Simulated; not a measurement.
# GaNH₂ (singlet): PBE, BLYP, r2SCAN, B97M-V, PBE0, B3LYP, wB97M-V, B2PLYP over vertical spin and charge gaps, def2-QZVPP

Aim: run GaNH₂ (singlet) with these functionals over vertical spin and charge gaps, and hold them against the top wave-function level at the same points.

Method: def2-QZVPP, all electrons in the functionals, frozen cores in the correlation of double hybrids and RPA; program: unnamed code, Gaussian basis.

Plan: PBE, BLYP, r2SCAN, B97M-V, PBE0, B3LYP, wB97M-V, B2PLYP, at charge 0, singlet; charge 0, triplet; charge 1, doublet (not every functional at every point).

5 further runs of the same task are left out: 5 set aside as unsound or not needed.

## (1) What is computed

The geometry is a PBE0/def2-TZVP stationary point (not a proven minimum). No spin-orbit coupling is included. The filled d shell of Ga may be among the frozen orbitals whatever the setting's name suggests; the logs give the count.

4 atoms, charge 0, spin multiplicity 1.

Atoms are counted from 1 here; the program's logs count them from 0.

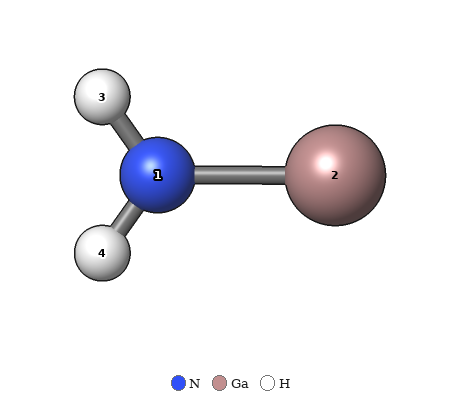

The structure; nitrogen blue, gallium pink, hydrogen white; atoms are numbered from 1 in the order of the file.

No dispersion term is added; B97M-V, wB97M-V hold VV10 nonlocal correlation. B3LYP takes the VWN-RPA correlation.

The geometry shown and the zero of energy belong to the point charge 0, singlet. The yardstick, RCCSD(T), and other wave-function levels (R restricted, U unrestricted, valence and pair active spaces) come from earlier runs.

## (2) PBE, charge 0, singlet

in.yaml

```yaml
crystal:
  periodic: [false, false, false]
  atoms:
    - {symbol: N, position_ang: [0.000000, 0.000000, 1.506801]}
    - {symbol: Ga, position_ang: [0.000000, 0.000000, -0.363134]}
    - {symbol: H, position_ang: [0.000000, 0.825767, 2.090162]}
    - {symbol: H, position_ang: [0.000000, -0.825767, 2.090162]}
basis:
  gaussian: {orbitals: "def2-QZVPP.json"}
hamiltonian: {xc: {name: PBE}}
output: {orbitals: {seedname: orbitals}}
```

Started as:

```sh
dft run in.yaml --threads 1 --pin off --events-out ev --progress --plain --max-ram 2393MiB
```

Standard output:

```text
Functional definition: PBE
  name "PBE"
  cite "Perdew, Burke & Ernzerhof, Phys. Rev. Lett. 77, 3865 (1996) doi:10.1103/PhysRevLett.77.3865"
  parent pbe
  parameter kappa = 0.804
  parameter beta = 0.06672455060314922
  exchange = pbe_x(kappa = kappa, mu = beta*pi^2/3)
  correlation = pbe_c(beta = beta)
812 factors; their error is unknown
mean field evaluation 1: about -53880.1568 eV, gradient 8.5e1 eV
mean field evaluation 2: about -53793.8300 eV, gradient 1.7e2 eV
mean field evaluation 4: about -53893.0045 eV, gradient 1.1e1 eV
mean field evaluation 8: about -53893.2561 eV, gradient 6.0e-2 eV
mean field evaluation 16: about -53893.2507 eV, gradient 2.0e-5 eV
mean field -53893.25065859 eV, -1980.5404315460 hartree, gradient 1.9e-5 eV, S^2 0.000000; 0 other end points of the search recorded, 0 dependent functions left out
reference -53893.25069370 eV, -1980.5404328363 hartree; 20, 20 occupied and 186, 186 virtual orbitals, 812 factors
Total energy: -53893.25069370 eV, -1980.5404328363 hartree
```

It took 4.9 s on 1 thread of Arm Neoverse N1, shared host.

## (3) PBE, charge 0, triplet

in.yaml: that of step 2 with these lines changed.

```diff
@@ -9,2 +9,3 @@
   gaussian: {orbitals: "def2-QZVPP.json"}
+magnetization: {spin_polarized: true, initial_magnetization: 2}
 hamiltonian: {xc: {name: PBE}}
```

Launched as before.

Standard output:

```text
Functional definition: PBE
  name "PBE"
  cite "Perdew, Burke & Ernzerhof, Phys. Rev. Lett. 77, 3865 (1996) doi:10.1103/PhysRevLett.77.3865"
  parent pbe
  parameter kappa = 0.804
  parameter beta = 0.06672455060314922
  exchange = pbe_x(kappa = kappa, mu = beta*pi^2/3)
  correlation = pbe_c(beta = beta)
812 factors; their error is unknown
mean field evaluation 1: about -53876.9661 eV, gradient 6.0e1 eV
mean field evaluation 2: about -53780.7157 eV, gradient 1.2e2 eV
mean field evaluation 4: about -53890.0381 eV, gradient 6.5e0 eV
mean field evaluation 8: about -53890.2118 eV, gradient 1.9e-1 eV
mean field evaluation 16: about -53890.2058 eV, gradient 4.8e-5 eV
mean field evaluation 32: about -53888.4553 eV, gradient 7.0e-2 eV
mean field evaluation 64: about -53890.1658 eV, gradient 1.8e0 eV
mean field -53890.20583418 eV, -1980.4285363127 hartree, gradient 3.2e-6 eV, S^2 2.004189; 12 other end points of the search recorded, 0 dependent functions left out
reference -53890.20587625 eV, -1980.4285378586 hartree; 21, 19 occupied and 185, 187 virtual orbitals, 812 factors
Total energy: -53890.20587625 eV, -1980.4285378586 hartree
```

Run time: 44 s. Hardware: 1 thread of Arm Neoverse N1, shared host; peak memory 0.42 GiB.

From the report: ⟨S²⟩ of the determinant 2.004 (pure triplet: 2.00).

From charge 0, singlet: +293.8 kJ/mol.

## (4) BLYP, charge 0, singlet

in.yaml: that of step 3 with these lines changed.

```diff
@@ -9,4 +9,2 @@
   gaussian: {orbitals: "def2-QZVPP.json"}
-magnetization: {spin_polarized: true, initial_magnetization: 2}
-hamiltonian: {xc: {name: PBE}}
-output: {orbitals: {seedname: orbitals}}
+hamiltonian: {xc: {name: BLYP}}
```

The command is unchanged.

Standard output:

```text
Functional definition: BLYP
  name "BLYP"
  cite "Becke, Phys. Rev. A 38, 3098 (1988) doi:10.1103/PhysRevA.38.3098"
  cite "Lee, Yang & Parr, Phys. Rev. B 37, 785 (1988) doi:10.1103/PhysRevB.37.785"
  parameter beta = 0.0042
  parameter a = 0.04918
  parameter b = 0.132
  parameter c = 0.2533
  parameter d = 0.349
  exchange = b88_x(beta = beta)
  correlation = lyp_c(a = a, b = b, c = c, d = d)
812 factors; their error is unknown
mean field evaluation 1: about -53890.5208 eV, gradient 8.9e1 eV
mean field evaluation 2: about -53780.6250 eV, gradient 1.6e2 eV
mean field evaluation 4: about -53904.4141 eV, gradient 1.6e1 eV
mean field evaluation 8: about -53904.7271 eV, gradient 1.1e-1 eV
mean field evaluation 16: about -53904.7217 eV, gradient 9.1e-5 eV
mean field -53904.72174788 eV, -1980.9619863018 hartree, gradient 1.2e-5 eV, S^2 0.000000; 0 other end points of the search recorded, 0 dependent functions left out
reference -53904.72201671 eV, -1980.9619961812 hartree; 20, 20 occupied and 186, 186 virtual orbitals, 812 factors
Total energy: -53904.72201671 eV, -1980.9619961812 hartree
```

Wall time 5.5 s (1 thread of Arm Neoverse N1, shared host).

## (5) BLYP, charge 0, triplet

in.yaml: that of step 4 with these lines changed.

```diff
@@ -9,2 +9,3 @@
   gaussian: {orbitals: "def2-QZVPP.json"}
+magnetization: {spin_polarized: true, initial_magnetization: 2}
 hamiltonian: {xc: {name: BLYP}}
```

Launched as before.

Standard output:

```text
Functional definition: BLYP
  name "BLYP"
  cite "Becke, Phys. Rev. A 38, 3098 (1988) doi:10.1103/PhysRevA.38.3098"
  cite "Lee, Yang & Parr, Phys. Rev. B 37, 785 (1988) doi:10.1103/PhysRevB.37.785"
  parameter beta = 0.0042
  parameter a = 0.04918
  parameter b = 0.132
  parameter c = 0.2533
  parameter d = 0.349
  exchange = b88_x(beta = beta)
  correlation = lyp_c(a = a, b = b, c = c, d = d)
812 factors; their error is unknown
mean field evaluation 1: about -53887.2239 eV, gradient 6.3e1 eV
mean field evaluation 2: about -53784.8563 eV, gradient 1.3e2 eV
mean field evaluation 4: about -53896.9794 eV, gradient 2.3e1 eV
mean field evaluation 8: about -53901.4649 eV, gradient 7.2e-1 eV
mean field evaluation 16: about -53901.4612 eV, gradient 1.2e-4 eV
mean field evaluation 32: about -53899.8672 eV, gradient 7.4e-2 eV
mean field evaluation 64: about -53900.8029 eV, gradient 1.0e0 eV
mean field evaluation 96: about -53899.8672 eV, gradient 7.4e-2 eV
mean field -53901.46121160 eV, -1980.8421638037 hartree, gradient 2.0e-5 eV, S^2 2.002172; 15 other end points of the search recorded, 0 dependent functions left out
reference -53901.46148216 eV, -1980.8421737466 hartree; 21, 19 occupied and 185, 187 virtual orbitals, 812 factors
Total energy: -53901.46148216 eV, -1980.8421737466 hartree
```

It took 80 s on 1 thread of Arm Neoverse N1, shared host; peak memory 0.49 GiB.

From the report: ⟨S²⟩ of the determinant 2.002 (pure triplet: 2.00).

From charge 0, singlet: +314.6 kJ/mol.

## (6) r2SCAN, charge 0, singlet

in.yaml: that of step 5 with these lines changed.

```diff
@@ -9,3 +9,2 @@
   gaussian: {orbitals: "def2-QZVPP.json"}
-magnetization: {spin_polarized: true, initial_magnetization: 2}
-hamiltonian: {xc: {name: BLYP}}
+hamiltonian: {xc: {name: r2SCAN}}
```

Same command.

Standard output:

```text
Functional definition: r2SCAN
  name "r2SCAN"
  cite "Furness, Kaplan, Ning, Perdew & Sun, J. Phys. Chem. Lett. 11, 8208 (2020) doi:10.1021/acs.jpclett.0c02405"
  cite "Furness, Kaplan, Ning, Perdew & Sun, J. Phys. Chem. Lett. 11, 9248 (2020) doi:10.1021/acs.jpclett.0c03077"
  parent r2scan
  parameter k0 = 0.174
  parameter k1 = 0.065
  parameter a1 = 4.9479
  exchange = r2scan_x(k0 = k0, k1 = k1, a1 = a1)
  correlation = r2scan_c
812 factors; their error is unknown
mean field evaluation 1: about -53890.6859 eV, gradient 7.7e1 eV
mean field evaluation 2: about -53826.7946 eV, gradient 1.5e2 eV
mean field evaluation 4: about -53901.5494 eV, gradient 6.9e0 eV
mean field evaluation 8: about -53901.6298 eV, gradient 1.6e-1 eV
mean field evaluation 16: about -53901.6238 eV, gradient 2.1e-5 eV
mean field -53901.62383089 eV, -1980.8481399522 hartree, gradient 2.1e-5 eV, S^2 0.000000; 0 other end points of the search recorded, 0 dependent functions left out
reference -53901.62384154 eV, -1980.8481403439 hartree; 20, 20 occupied and 186, 186 virtual orbitals, 812 factors
Total energy: -53901.62384154 eV, -1980.8481403439 hartree
```

It took 11 s on 1 thread of Arm Neoverse N1, shared host.

## (7) r2SCAN, charge 0, triplet

in.yaml: that of step 6 with these lines changed.

```diff
@@ -9,2 +9,3 @@
   gaussian: {orbitals: "def2-QZVPP.json"}
+magnetization: {spin_polarized: true, initial_magnetization: 2}
 hamiltonian: {xc: {name: r2SCAN}}
```

Same command.

Standard output:

```text
Functional definition: r2SCAN
  name "r2SCAN"
  cite "Furness, Kaplan, Ning, Perdew & Sun, J. Phys. Chem. Lett. 11, 8208 (2020) doi:10.1021/acs.jpclett.0c02405"
  cite "Furness, Kaplan, Ning, Perdew & Sun, J. Phys. Chem. Lett. 11, 9248 (2020) doi:10.1021/acs.jpclett.0c03077"
  parent r2scan
  parameter k0 = 0.174
  parameter k1 = 0.065
  parameter a1 = 4.9479
  exchange = r2scan_x(k0 = k0, k1 = k1, a1 = a1)
  correlation = r2scan_c
812 factors; their error is unknown
mean field evaluation 1: about -53887.7216 eV, gradient 5.4e1 eV
mean field evaluation 2: about -53823.6627 eV, gradient 1.1e2 eV
mean field evaluation 4: about -53898.7034 eV, gradient 4.7e0 eV
mean field evaluation 8: about -53898.7864 eV, gradient 2.1e-1 eV
mean field evaluation 16: about -53898.7807 eV, gradient 1.7e-3 eV
mean field evaluation 32: about -53894.9658 eV, gradient 2.0e1 eV
mean field evaluation 64: about -53894.7684 eV, gradient 2.1e1 eV
mean field -53898.78069893 eV, -1980.7436567799 hartree, gradient 1.6e-5 eV, S^2 2.006772; 10 other end points of the search recorded, 0 dependent functions left out
reference -53898.78071877 eV, -1980.7436575092 hartree; 21, 19 occupied and 185, 187 virtual orbitals, 812 factors
Total energy: -53898.78071877 eV, -1980.7436575092 hartree
```

Wall time 2 min (1 thread of Arm Neoverse N1, shared host); peak memory 0.51 GiB.

From the report: ⟨S²⟩ of the determinant 2.007 (pure triplet: 2.00).

From charge 0, singlet: +274.3 kJ/mol.

## (8) B97M-V, charge 0, singlet

in.yaml: that of step 7 with these lines changed.

```diff
@@ -9,3 +9,2 @@
   gaussian: {orbitals: "def2-QZVPP.json"}
-magnetization: {spin_polarized: true, initial_magnetization: 2}
-hamiltonian: {xc: {name: r2SCAN}}
+hamiltonian: {xc: {name: B97M-V}}
```

Same command.

Standard output:

```text
Functional definition: B97M-V
  name "B97M-V"
  cite "Mardirossian & Head-Gordon, J. Chem. Phys. 142, 074111 (2015) doi:10.1063/1.4907719"
  cite "Becke, J. Chem. Phys. 107, 8554 (1997) doi:10.1063/1.475007"
  cite "Vydrov & Van Voorhis, J. Chem. Phys. 133, 244103 (2010) doi:10.1063/1.3521275"
  # Of w^i u^j: cxij and so on, Table III.
  parameter cx00 = 1.000
  parameter cx01 = 1.308
  parameter cx02 = 1.901
  parameter cx10 = 0.416
  parameter cx11 = 3.070
  parameter css00 = 1.000
  parameter css02 = -1.855
  parameter css10 = -5.668
  parameter css32 = -20.497
  parameter css42 = -20.364
  parameter cos00 = 1.000
  parameter cos01 = 1.573
  parameter cos03 = -6.298
  parameter cos10 = 2.535
  parameter cos32 = -6.427
  parameter b = 6.0
  parameter c = 0.01
  gx(w, u) = cx00 + cx01*u + cx02*u^2 + (cx10 + cx11*u)*w
  gss(w, u) = css00 + css02*u^2 + css10*w + (css32*w^3 + css42*w^4)*u^2
  gos(w, u) = cos00 + cos01*u + cos03*u^3 + cos10*w + cos32*w^3*u^2
  exchange = spin_sum(e_x_unif_s*gx(b97_w, b97_u_x))
  correlation = spin_sum(e_c_pw_mod_same_spin*gss(b97_w, b97_u_same))
      + integral(e_c_pw_mod_opposite_spin*gos(b97_w_opposite, b97_u_opposite)) + vv10(b, c)
812 factors; their error is unknown
mean field evaluation 1: about -53881.9848 eV, gradient 7.3e1 eV
mean field evaluation 2: about -53819.7883 eV, gradient 1.4e2 eV
mean field evaluation 4: about -53892.3324 eV, gradient 6.9e0 eV
mean field evaluation 8: about -53892.4173 eV, gradient 3.1e-1 eV
mean field evaluation 16: about -53892.4174 eV, gradient 3.2e-5 eV
mean field -53892.41740709 eV, -1980.5098101182 hartree, gradient 3.2e-5 eV, S^2 0.000000; 0 other end points of the search recorded, 0 dependent functions left out
reference -53892.41745749 eV, -1980.5098119702 hartree; 20, 20 occupied and 186, 186 virtual orbitals, 812 factors
Total energy: -53892.41745749 eV, -1980.5098119702 hartree
```

Run time: 21 s. Hardware: 1 thread of Arm Neoverse N1, shared host.

## (9) B97M-V, charge 0, triplet

in.yaml: that of step 8 with these lines changed.

```diff
@@ -9,2 +9,3 @@
   gaussian: {orbitals: "def2-QZVPP.json"}
+magnetization: {spin_polarized: true, initial_magnetization: 2}
 hamiltonian: {xc: {name: B97M-V}}
```

Same command.

Standard output:

```text
Functional definition: B97M-V
  name "B97M-V"
  cite "Mardirossian & Head-Gordon, J. Chem. Phys. 142, 074111 (2015) doi:10.1063/1.4907719"
  cite "Becke, J. Chem. Phys. 107, 8554 (1997) doi:10.1063/1.475007"
  cite "Vydrov & Van Voorhis, J. Chem. Phys. 133, 244103 (2010) doi:10.1063/1.3521275"
  # Of w^i u^j: cxij and so on, Table III.
  parameter cx00 = 1.000
  parameter cx01 = 1.308
  parameter cx02 = 1.901
  parameter cx10 = 0.416
  parameter cx11 = 3.070
  parameter css00 = 1.000
  parameter css02 = -1.855
  parameter css10 = -5.668
  parameter css32 = -20.497
  parameter css42 = -20.364
  parameter cos00 = 1.000
  parameter cos01 = 1.573
  parameter cos03 = -6.298
  parameter cos10 = 2.535
  parameter cos32 = -6.427
  parameter b = 6.0
  parameter c = 0.01
  gx(w, u) = cx00 + cx01*u + cx02*u^2 + (cx10 + cx11*u)*w
  gss(w, u) = css00 + css02*u^2 + css10*w + (css32*w^3 + css42*w^4)*u^2
  gos(w, u) = cos00 + cos01*u + cos03*u^3 + cos10*w + cos32*w^3*u^2
  exchange = spin_sum(e_x_unif_s*gx(b97_w, b97_u_x))
  correlation = spin_sum(e_c_pw_mod_same_spin*gss(b97_w, b97_u_same))
      + integral(e_c_pw_mod_opposite_spin*gos(b97_w_opposite, b97_u_opposite)) + vv10(b, c)
812 factors; their error is unknown
mean field evaluation 1: about -53878.5586 eV, gradient 5.2e1 eV
mean field evaluation 2: about -53818.2535 eV, gradient 1.0e2 eV
mean field evaluation 4: about -53889.0909 eV, gradient 5.1e0 eV
mean field evaluation 8: about -53889.1915 eV, gradient 7.4e-2 eV
mean field evaluation 16: about -53889.1890 eV, gradient 6.0e-5 eV
mean field evaluation 32: about -53888.0100 eV, gradient 4.5e-6 eV
mean field evaluation 64: about -53888.5772 eV, gradient 5.6e-1 eV
mean field -53889.18898320 eV, -1980.3911677284 hartree, gradient 1.1e-5 eV, S^2 2.002841; 11 other end points of the search recorded, 0 dependent functions left out
reference -53889.18904404 eV, -1980.3911699642 hartree; 21, 19 occupied and 185, 187 virtual orbitals, 812 factors
Total energy: -53889.18904404 eV, -1980.3911699642 hartree
```

Wall time 3.3 min (1 thread of Arm Neoverse N1, shared host); peak memory 0.61 GiB.

From the report: ⟨S²⟩ of the determinant 2.003 (pure triplet: 2.00).

From charge 0, singlet: +311.5 kJ/mol.

## (10) PBE0, charge 0, singlet

in.yaml: that of step 9 with these lines changed.

```diff
@@ -9,3 +9,3 @@
   gaussian: {orbitals: "def2-QZVPP.json"}
-magnetization: {spin_polarized: true, initial_magnetization: 2}
-hamiltonian: {xc: {name: B97M-V}}
+hamiltonian: {xc: {name: PBE0}}
+output: {orbitals: {seedname: orbitals}}
```

The command is unchanged.

Standard output:

```text
Functional definition: PBE0
  name "PBE0"
  cite "Adamo & Barone, J. Chem. Phys. 110, 6158 (1999) doi:10.1063/1.478522"
  cite "Perdew, Burke & Ernzerhof, Phys. Rev. Lett. 77, 3865 (1996) doi:10.1103/PhysRevLett.77.3865"
  parent pbe
  parameter a = 0.25
  parameter kappa = 0.804
  parameter beta = 0.06672455060314922
  exchange = (1 - a)*pbe_x(kappa = kappa, mu = beta*pi^2/3) + a*exact_x
  correlation = pbe_c(beta = beta)
879 factors; their error is unknown
mean field evaluation 1: about -53884.7890 eV, gradient 7.0e1 eV
mean field evaluation 2: about -53843.2520 eV, gradient 1.3e2 eV
mean field evaluation 4: about -53893.9971 eV, gradient 3.8e0 eV
mean field evaluation 8: about -53894.1727 eV, gradient 4.8e-1 eV
mean field evaluation 16: about -53894.1728 eV, gradient 4.2e-6 eV
mean field -53894.17277830 eV, -1980.5743188202 hartree, gradient 4.2e-6 eV, S^2 0.000000; 0 other end points of the search recorded, 0 dependent functions left out
reference -53894.17280371 eV, -1980.5743197540 hartree; 20, 20 occupied and 186, 186 virtual orbitals, 879 factors
Total energy: -53894.17280371 eV, -1980.5743197540 hartree
```

It took 8.5 s on 1 thread of Arm Neoverse N1, shared host; peak memory 0.36 GiB.

## (11) PBE0, charge 0, triplet

in.yaml: that of step 10 with these lines changed.

```diff
@@ -9,2 +9,3 @@
   gaussian: {orbitals: "def2-QZVPP.json"}
+magnetization: {spin_polarized: true, initial_magnetization: 2}
 hamiltonian: {xc: {name: PBE0}}
```

Launched as before.

Standard output:

```text
Functional definition: PBE0
  name "PBE0"
  cite "Adamo & Barone, J. Chem. Phys. 110, 6158 (1999) doi:10.1063/1.478522"
  cite "Perdew, Burke & Ernzerhof, Phys. Rev. Lett. 77, 3865 (1996) doi:10.1103/PhysRevLett.77.3865"
  parent pbe
  parameter a = 0.25
  parameter kappa = 0.804
  parameter beta = 0.06672455060314922
  exchange = (1 - a)*pbe_x(kappa = kappa, mu = beta*pi^2/3) + a*exact_x
  correlation = pbe_c(beta = beta)
879 factors; their error is unknown
mean field evaluation 1: about -53882.2673 eV, gradient 4.8e1 eV
mean field evaluation 2: about -53838.1695 eV, gradient 9.3e1 eV
mean field evaluation 4: about -53891.0559 eV, gradient 3.3e0 eV
mean field evaluation 8: about -53891.1023 eV, gradient 1.4e-1 eV
mean field evaluation 16: about -53891.2554 eV, gradient 3.8e-4 eV
mean field -53891.25542117 eV, -1980.4671079232 hartree, gradient 7.6e-6 eV, S^2 2.004425; 2 other end points of the search recorded, 0 dependent functions left out
reference -53891.25545305 eV, -1980.4671090948 hartree; 21, 19 occupied and 185, 187 virtual orbitals, 879 factors
Total energy: -53891.25545305 eV, -1980.4671090948 hartree
```

Run time: 19 s. Hardware: 1 thread of Arm Neoverse N1, shared host; peak memory 0.43 GiB.

From the report: ⟨S²⟩ of the determinant 2.004 (pure triplet: 2.00).

From charge 0, singlet: +281.5 kJ/mol.

## (12) B3LYP, charge 0, singlet

in.yaml: that of step 11 with these lines changed.

```diff
@@ -9,4 +9,2 @@
   gaussian: {orbitals: "def2-QZVPP.json"}
-magnetization: {spin_polarized: true, initial_magnetization: 2}
-hamiltonian: {xc: {name: PBE0}}
-output: {orbitals: {seedname: orbitals}}
+hamiltonian: {xc: {name: B3LYP}}
```

Same command.

Standard output:

```text
Functional definition: B3LYP
  name "B3LYP"
  cite "Stephens, Devlin, Chabalowski & Frisch, J. Phys. Chem. 98, 11623 (1994) doi:10.1021/j100096a001"
  cite "Becke, Phys. Rev. A 38, 3098 (1988) doi:10.1103/PhysRevA.38.3098"
  cite "Lee, Yang & Parr, Phys. Rev. B 37, 785 (1988) doi:10.1103/PhysRevB.37.785"
  cite "Vosko, Wilk & Nusair, Can. J. Phys. 58, 1200 (1980) doi:10.1139/p80-159"
  parameter a0 = 0.2
  parameter ax = 0.72
  parameter ac = 0.81
  exchange = (1 - a0 - ax)*slater_x + ax*b88_x + a0*exact_x
  correlation = (1 - ac)*vwn_rpa_c + ac*lyp_c
874 factors; their error is unknown
mean field evaluation 1: about -53893.6673 eV, gradient 7.6e1 eV
mean field evaluation 2: about -53840.4578 eV, gradient 1.4e2 eV
mean field evaluation 4: about -53904.3302 eV, gradient 5.3e0 eV
mean field evaluation 8: about -53904.3688 eV, gradient 1.8e-1 eV
mean field evaluation 16: about -53904.4900 eV, gradient 5.8e-5 eV
mean field -53904.48995535 eV, -1980.9534680836 hartree, gradient 5.8e-5 eV, S^2 0.000000; 0 other end points of the search recorded, 0 dependent functions left out
reference -53904.49015277 eV, -1980.9534753384 hartree; 20, 20 occupied and 186, 186 virtual orbitals, 874 factors
Total energy: -53904.49015277 eV, -1980.9534753384 hartree
```

Run time: 8.5 s. Hardware: 1 thread of Arm Neoverse N1, shared host; peak memory 0.36 GiB.

## (13) B3LYP, charge 0, triplet

in.yaml: that of step 12 with these lines changed.

```diff
@@ -9,2 +9,3 @@
   gaussian: {orbitals: "def2-QZVPP.json"}
+magnetization: {spin_polarized: true, initial_magnetization: 2}
 hamiltonian: {xc: {name: B3LYP}}
```

The command is unchanged.

Standard output:

```text
Functional definition: B3LYP
  name "B3LYP"
  cite "Stephens, Devlin, Chabalowski & Frisch, J. Phys. Chem. 98, 11623 (1994) doi:10.1021/j100096a001"
  cite "Becke, Phys. Rev. A 38, 3098 (1988) doi:10.1103/PhysRevA.38.3098"
  cite "Lee, Yang & Parr, Phys. Rev. B 37, 785 (1988) doi:10.1103/PhysRevB.37.785"
  cite "Vosko, Wilk & Nusair, Can. J. Phys. 58, 1200 (1980) doi:10.1139/p80-159"
  parameter a0 = 0.2
  parameter ax = 0.72
  parameter ac = 0.81
  exchange = (1 - a0 - ax)*slater_x + ax*b88_x + a0*exact_x
  correlation = (1 - ac)*vwn_rpa_c + ac*lyp_c
874 factors; their error is unknown
mean field evaluation 1: about -53890.9177 eV, gradient 5.3e1 eV
mean field evaluation 2: about -53837.2250 eV, gradient 1.0e2 eV
mean field evaluation 4: about -53901.1427 eV, gradient 3.4e0 eV
mean field evaluation 8: about -53901.1871 eV, gradient 1.3e-1 eV
mean field evaluation 16: about -53901.3084 eV, gradient 4.6e-4 eV
mean field -53901.30836330 eV, -1980.8365467322 hartree, gradient 1.2e-5 eV, S^2 2.002730; 2 other end points of the search recorded, 0 dependent functions left out
reference -53901.30856669 eV, -1980.8365542065 hartree; 21, 19 occupied and 185, 187 virtual orbitals, 874 factors
Total energy: -53901.30856669 eV, -1980.8365542065 hartree
```

Wall time 19 s (1 thread of Arm Neoverse N1, shared host); peak memory 0.43 GiB.

From the report: ⟨S²⟩ of the determinant 2.003 (pure triplet: 2.00).

From charge 0, singlet: +307.0 kJ/mol.

[end of part 1 of 2]
